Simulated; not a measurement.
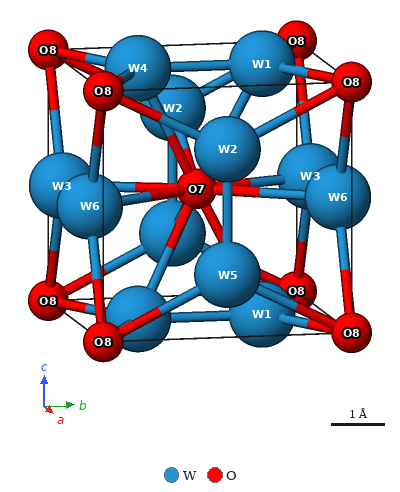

Fig. 1: The structure (ball-and-stick view of the cell of the calculation, seen slightly off an axis; atoms are numbered from 1 in the order of the input).

# What a change does: single-point calculation on W3O

System: W3O (Pmm2, 8 atoms in the cell).
Method of run A: DFT PBE, scalar-relativistic, plane waves, PAW, no spin polarisation.

The structure derives from a Materials Project entry. Text and figures count atoms from 1; the logs count them from 0 in places.

**Input, run A**
```yaml
crystal:
  lattice:
    - [4.8845028662, 0.0, 0.0]
    - [0.0, 4.8845028662, 0.0]
    - [0.0, 0.0, 4.8845028662]
  atoms:
    - { symbol: W, position: [0.5, 0.75, 0.0] }
    - { symbol: W, position: [0.0, 0.5, 0.75] }
    - { symbol: W, position: [0.25, 0.0, 0.5] }
    - { symbol: W, position: [0.5, 0.25, 0.0] }
    - { symbol: W, position: [0.0, 0.5, 0.25] }
    - { symbol: W, position: [0.75, 0.0, 0.5] }
    - { symbol: O, position: [0.4385812624, 0.5, 0.5] }
    - { symbol: O, position: [0.0, 0.0, 0.0] }
basis:
  ecutwfc: 420
kpoints:
  mp_grid: { grid: [8, 8, 8] }
hamiltonian:
  xc: pbe
scf:
  occupations: { method: gaussian, width: 0.15 }
output:
  forces: true
  stress: true
  eigenvalues: true
```

Launched with:
```bash
dft run input.yaml --threads 2 --pin off --max-ram 5120MiB --backend cpu --events-out ev --progress --plain --runs-dir out
```

Hardware: 2 threads of AMD EPYC (Zen 3), 189 GiB of memory available, shared host.

**Output, shortened to warnings, some set-up lines, iterations and results (run A)**
```
Basis set: ecut = 420 eV, 2301 PW (Γ), exchange–correlation on 72×72×72 points (8 copies of the dense FFT grid, shifted against one another)
Symmetry: 4 space group operations
k-points: 125 of 512 (time reversal used)
Initial density: superposition of atomic densities (neutral atoms: chi_scale 0, normalization atom), corrected by the library's trained network
[...]
SCF iter   1: F=—  HF=-63432.250341 eV  |F-HF|=—  |Δ(HF+E_count)|=         —  Δρ=1.47e-2  dr2=2.10e-1  ethr=1.77e-3  ⟨swp⟩=4.4  Hψ=26894  notcnv=0
SCF iter   2: F=—  HF=-63432.220732 eV  |F-HF|=—  |Δ(HF+E_count)|=   2.96e-2  Δρ=6.94e-3  dr2=4.67e-2  ethr=2.19e-4  ⟨swp⟩=1.0  Hψ=8379  notcnv=0
SCF iter   3: F=—  HF=-63432.213343 eV  |F-HF|=—  |Δ(HF+E_count)|=   7.39e-3  Δρ=1.21e-3  dr2=1.29e-3  ethr=4.86e-5  ⟨swp⟩=2.0  Hψ=9680  notcnv=0
SCF iter   4: F=—  HF=-63432.213331 eV  |F-HF|=—  |Δ(HF+E_count)|=   1.20e-5  Δρ=1.45e-4  dr2=2.73e-5  ethr=1.34e-6  ⟨swp⟩=2.6  Hψ=9788  notcnv=0
SCF iter   5: F=—  HF=-63432.213297 eV  |F-HF|=—  |Δ(HF+E_count)|=   3.38e-5  Δρ=3.87e-5  dr2=2.92e-6  ethr=2.84e-8  ⟨swp⟩=2.4  Hψ=11082  notcnv=0
SCF iter   6: F=—  HF=-63432.213297 eV  |F-HF|=—  |Δ(HF+E_count)|=   4.91e-7  Δρ=8.65e-6  dr2=1.06e-7  ethr=3.04e-9  ⟨swp⟩=2.3  Hψ=9445  notcnv=0
SCF iter   7: F=-63432.213297 eV  HF=-63432.213297 eV  |F-HF|=9.39e-10  |Δ(HF+E_count)|=   3.79e-9  Δρ=1.70e-6  dr2=3.00e-9  ethr=1.04e-10  ⟨swp⟩=9.3  Hψ=26258  notcnv=0
SCF 1 converged in 7 iterations: F = -63432.213297 eV  dr2 = 3.00e-9
SCF converged after 7 iterations
Free energy (F): -63432.213297 eV
Harris-Foulkes:  -63432.213297 eV  (|F-HF|=9.39e-10)
Internal energy: -63432.135455 eV  (E = F + TS)
E sigma→0 (E₀):  -63432.174376 eV
Entropy (-TS):   -0.077842 eV (-9.730 meV/atom)
Fermi energy:    19.339601 eV
--- Per-component energies (eV) ---
  E_band       = -639.850678
  E_kinetic    = 3037.376824
  E_local      = -4560.074638  (includes V_loc(G=0)·N_el)
  E_nonlocal   = 109.016026
  E_hartree    = 1602.494803
  E_xc         = -1742.408730
  E_vxc        = -1612.397408  (∫ρ·V_xc dr)
  E_paw        = -51689.178513  (= ΣΔE_a)
  E_vpaw       = -818.765764  (= ΣTr[D̂ρ^β])
  E_aug_tail   = 0.003990  (compensation charges beyond the density's cutoff)
  E_ewald      = -10189.365217
  E_smearing   = -0.077842  (= −TS)
  E_closure    = 0.000000  (closes the sum)
  Σ components = -63432.213297   (vs F -63432.213297, Δ=0.00e0)
--- Forces (eV/Å), atoms counted from 1 ---
  atom   1  W      0.04054055    -0.07520112     0.00000000
  atom   2  W      0.31298145     0.00000000     0.08372220
  atom   3  W      0.24129813     0.00000000     0.00000000
  atom   4  W      0.04054055     0.07520112     0.00000000
  atom   5  W      0.31298145     0.00000000    -0.08372220
  atom   6  W      0.16033629     0.00000000     0.00000000
  atom   7  O     -1.18069135     0.00000000     0.00000000
  atom   8  O      0.07199590     0.00000000     0.00000000
  max |Σ_I F_I| component: 1.70e-5 eV/Å
--- Stress (GPa, compression-positive) ---
       -0.408128       0.000000       0.000000
        0.000000       0.909480       0.000000
        0.000000       0.000000       0.493406
  P = ⅓ Tr σ = 0.3316 GPa (3.316 kbar)
```

The input of run B differs as follows (lines with − go, lines with + come):
```diff
-    - { symbol: O, position: [0.4385812624, 0.5, 0.5] }
+    - { symbol: O, position: [0.4631487574, 0.5, 0.5] }
```

Predict how the results change.

With the same functional and potentials, run B lies 14.9 meV per atom higher. The pressure goes from 0.33 to 0.10 GPa. The largest force goes from 1.181 to 0.783 eV/Å. The SCF takes 6 iterations against 7.

**Output, shortened to warnings, some set-up lines, iterations and results (run B)**
```
Basis set: ecut = 420 eV, 2301 PW (Γ), exchange–correlation on 72×72×72 points (8 copies of the dense FFT grid, shifted against one another)
Symmetry: 4 space group operations
k-points: 125 of 512 (time reversal used)
Initial density: superposition of atomic densities (neutral atoms: chi_scale 0, normalization atom), corrected by the library's trained network
[...]
SCF iter   1: F=—  HF=-63432.133291 eV  |F-HF|=—  |Δ(HF+E_count)|=         —  Δρ=1.52e-2  dr2=2.24e-1  ethr=1.77e-3  ⟨swp⟩=4.4  Hψ=26864  notcnv=0
SCF iter   2: F=—  HF=-63432.101793 eV  |F-HF|=—  |Δ(HF+E_count)|=   3.15e-2  Δρ=7.11e-3  dr2=4.90e-2  ethr=2.33e-4  ⟨swp⟩=1.0  Hψ=8376  notcnv=0
SCF iter   3: F=—  HF=-63432.094028 eV  |F-HF|=—  |Δ(HF+E_count)|=   7.76e-3  Δρ=1.26e-3  dr2=1.38e-3  ethr=5.11e-5  ⟨swp⟩=2.0  Hψ=9709  notcnv=0
SCF iter   4: F=—  HF=-63432.094024 eV  |F-HF|=—  |Δ(HF+E_count)|=   4.12e-6  Δρ=1.40e-4  dr2=2.73e-5  ethr=1.44e-6  ⟨swp⟩=2.5  Hψ=9511  notcnv=0
SCF iter   5: F=—  HF=-63432.093995 eV  |F-HF|=—  |Δ(HF+E_count)|=   2.87e-5  Δρ=3.57e-5  dr2=2.46e-6  ethr=2.84e-8  ⟨swp⟩=2.4  Hψ=11122  notcnv=0
SCF iter   6: F=-63432.093995 eV  HF=-63432.093995 eV  |F-HF|=3.18e-8  |Δ(HF+E_count)|=   4.63e-7  Δρ=7.76e-6  dr2=8.05e-8  ethr=1.04e-10  ⟨swp⟩=8.8  Hψ=32490  notcnv=0
SCF 1 converged in 6 iterations: F = -63432.093995 eV  dr2 = 8.05e-8
SCF converged after 6 iterations
Free energy (F): -63432.093995 eV
Harris-Foulkes:  -63432.093995 eV  (|F-HF|=3.18e-8)
Internal energy: -63432.016221 eV  (E = F + TS)
E sigma→0 (E₀):  -63432.055108 eV
Entropy (-TS):   -0.077773 eV (-9.722 meV/atom)
Fermi energy:    19.339605 eV
--- Per-component energies (eV) ---
  E_band       = -639.052879
  E_kinetic    = 3036.733004
  E_local      = -4543.976592  (includes V_loc(G=0)·N_el)
  E_nonlocal   = 109.049201
  E_hartree    = 1594.980730
  E_xc         = -1742.265947
  E_vxc        = -1612.205055  (∫ρ·V_xc dr)
  E_paw        = -51689.058481  (= ΣΔE_a)
  E_vpaw       = -818.621801  (= ΣTr[D̂ρ^β])
  E_aug_tail   = 0.003972  (compensation charges beyond the density's cutoff)
  E_ewald      = -10197.482109
  E_smearing   = -0.077773  (= −TS)
  E_closure    = 0.000000  (closes the sum)
  Σ components = -63432.093995   (vs F -63432.093995, Δ=0.00e0)
--- Forces (eV/Å), atoms counted from 1 ---
  atom   1  W      0.01083617    -0.02595886     0.00000000
  atom   2  W      0.24156870     0.00000000     0.03579541
  atom   3  W      0.12684398     0.00000000     0.00000000
  atom   4  W      0.01083617     0.02595886     0.00000000
  atom   5  W      0.24156870     0.00000000    -0.03579541
  atom   6  W      0.09920125     0.00000000     0.00000000
  atom   7  O     -0.78313680     0.00000000     0.00000000
  atom   8  O      0.05217907     0.00000000     0.00000000
  max |Σ_I F_I| component: 1.03e-4 eV/Å
--- Stress (GPa, compression-positive) ---
       -0.206808       0.000000       0.000000
        0.000000       0.366062       0.000000
        0.000000       0.000000       0.136585
  P = ⅓ Tr σ = 0.0986 GPa (0.986 kbar)
```

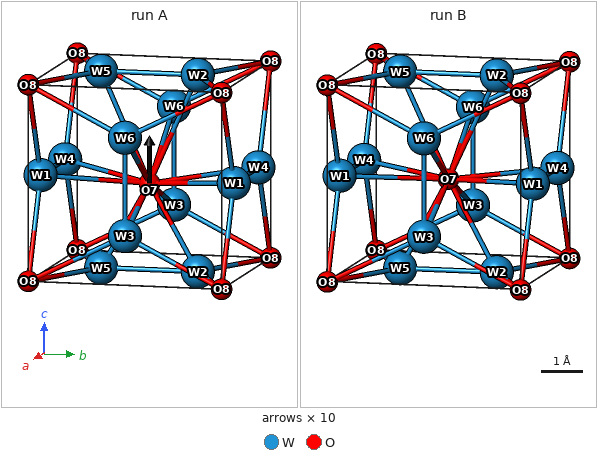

Fig. 2: The two input geometries at one scale (ball-and-stick view of the cell of the calculation, set on other vectors, seen slightly off an axis). The black arrows on the first give the shifts of the atoms relative to the cell, magnified 10 times. The atom that moves furthest is O7 (0.12 Å). W stays in place. The cell doesn't change. Among the contacts that change: W2–O7 3.002 → 2.893 Å, W6–O7 2.877 → 2.816 Å, W3–O7 2.610 → 2.655 Å, W1–O7 2.747 → 2.736 Å.

**The two runs side by side**

| quantity | run A | run B |
| --- | --- | --- |
| outcome | converged | converged |
| free energy per atom (eV) | −7929.0267 | −7929.0117 |
| energy per atom, smearing taken to zero (eV) | −7929.0218 | −7929.0069 |
| gap on the mesh (eV) | 0.00 | 0.00 |
| pressure (GPa) | 0.33 | 0.10 |
| largest force (eV/Å) | 1.181 | 0.783 |
| SCF iterations | 7 | 6 |
| irreducible k-points | 125 | 125 |
| plane waves at Γ | 2301 | 2301 |
| wall time (shared host) | 96 s | 89 s |

For both runs: Spin–orbit coupling is left out, which matters for W.
